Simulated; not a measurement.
# RbCl: electron bands

RbCl in the cubic space group Fm3̄m, a = 6.579 Å. These bands were taken from a PBE calculation by the program (a plane-wave cutoff of 420 eV and 6 × 6 × 6 k-points). Dots are the computed points. Zero is the top of the valence band.

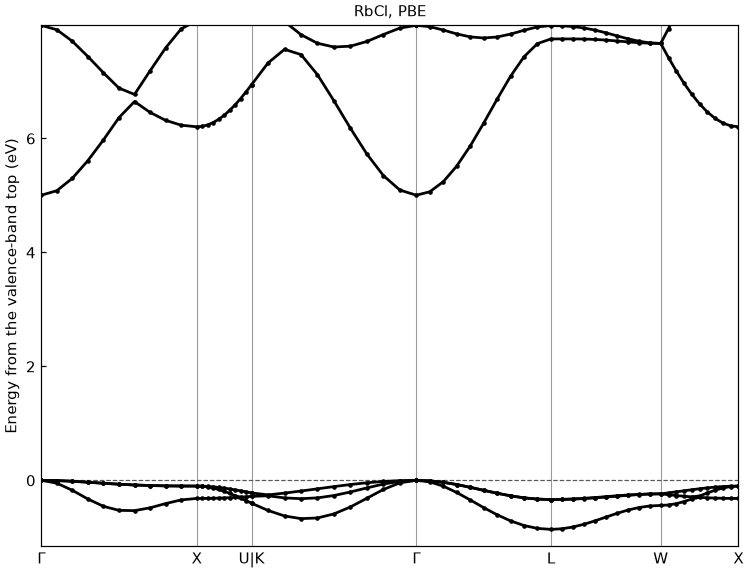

Both band edges lie at Γ on this path. The gap is 5.00 eV and direct on this path, to within 0.01 eV. The uppermost set of filled bands, three in number, spans 0.9 eV on these lines. PBE as a rule gives too small a gap, so the measured one is probably larger.

Run time: 1.8 s on 1 × NVIDIA GB200 (shared by up to 2 runs) with 24 threads of Arm Neoverse V2, shared host (SCF and bands, PBE, RbCl, 2 atoms, k-mesh 6×6×6, cutoff 420 eV).
